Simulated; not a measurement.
# Bands of YSe along high-symmetry lines

YSe in the cubic space group Fm3̄m, with a = 5.703 Å. These bands were computed with LDA (a plane-wave cutoff of 420 eV and 12 × 12 × 12 k-points). Dots are the computed points. Zero is the Fermi level.

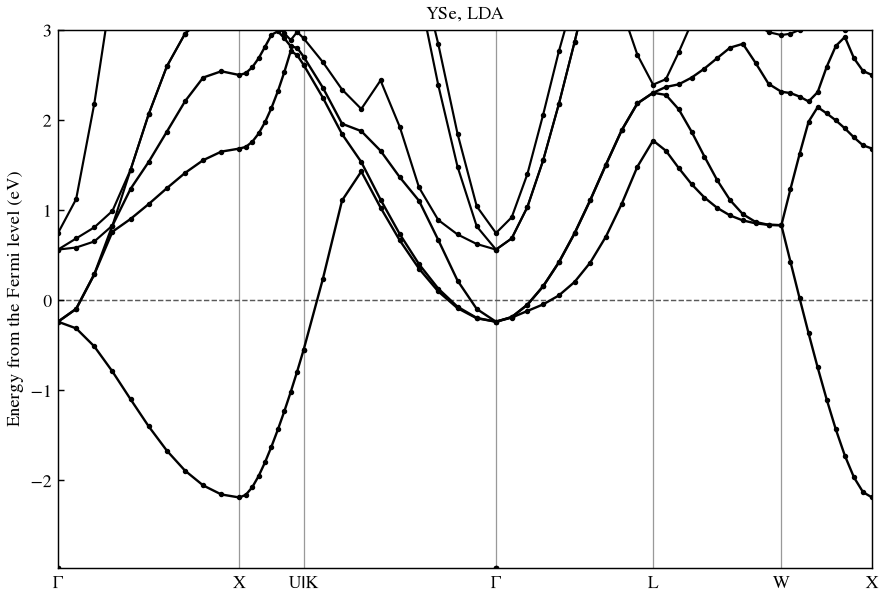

There is no gap: three bands pass through the Fermi level on the path. The lowest of them runs from −2.19 eV at X to 1.77 eV at L. Another, higher up, runs from −0.24 eV at Γ to 2.77 eV between U and X (about 20 % of the way from U). The run leaves out spin–orbit coupling, which splits some of these bands by up to a few tenths of an eV.

Run time: 2.2 s on 4 threads of Arm Neoverse V2, shared host (SCF and bands, LDA, YSe, 2 atoms, k-mesh 12×12×12, cutoff 420 eV).
